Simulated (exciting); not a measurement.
# The As K edge of LiAsF₆ from the Bethe–Salpeter equation

LiAsF₆ (space group R3̄, No. 148), with a = 4.886 Å and c = 12.972 Å. The absorbing As atom has six F at 1.74 Å as nearest neighbours. The As K edge comes from the Bethe–Salpeter equation on LDA bands in exciting, an all-electron program, with 31 empty bands on 3 × 3 × 3 k-points and a Lorentzian half width of 1.07 eV. The legend names which part of the interaction between the excited electron and the core hole is kept.

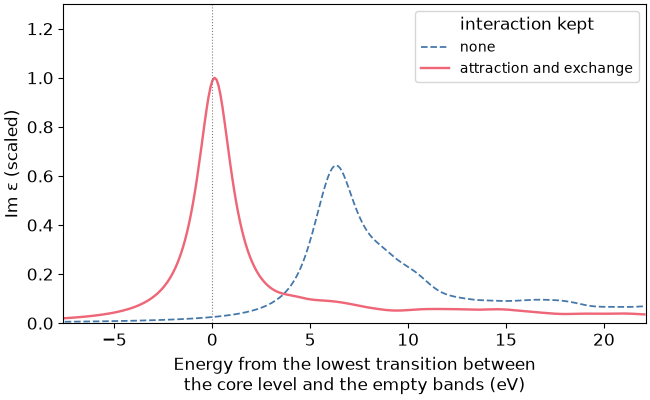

In the range drawn the curve without any interaction is highest at 6.3 eV, the one with the full interaction at 0.1 eV. Of the absorption drawn, the part below 3 eV rises from 6 to 71 %: the attraction between the electron and the hole moves weight down. The first bright line lies 0.1 eV above the plot's zero. On 27 k-points such energies aren't converged. Leaving out the exchange part of the interaction changes the curve by at most 1 % of its height. Fine structure above the first lines is partly a ripple of the mesh. Absolute edge energies aren't given, since Kohn–Sham levels miss them by far. The run says nothing on whether this crystal structure is the stable one.

Unless a measurement is named, the values are calculated.

Measured cost of this study's runs, whether or not they are used above (exciting, LDA, LAPW, LiAsF6, 8 atoms, k-mesh 3×3×3), on shared hosts:

| run | empty bands | hardware | runs | wall time |
| --- | --- | --- | --- | --- |
| SCF | – | 4 MPI ranks of Arm Neoverse V2 | 2 | 1.7 to 2.1 min each |
| core-level BSE | 31 | 4 MPI ranks of Arm Neoverse V2 | 1 | 11 min |
| independent-particle core spectrum, from stored matrix elements | 31 | 4 threads of Arm Neoverse V2 | 1 | 1.5 s |
| core-level BSE without exchange, from stored matrix elements | 31 | 4 threads of Arm Neoverse V2 | 1 | 4.5 s |

Each time is that of one step. Some steps read the files of earlier runs, which need not all be listed here.
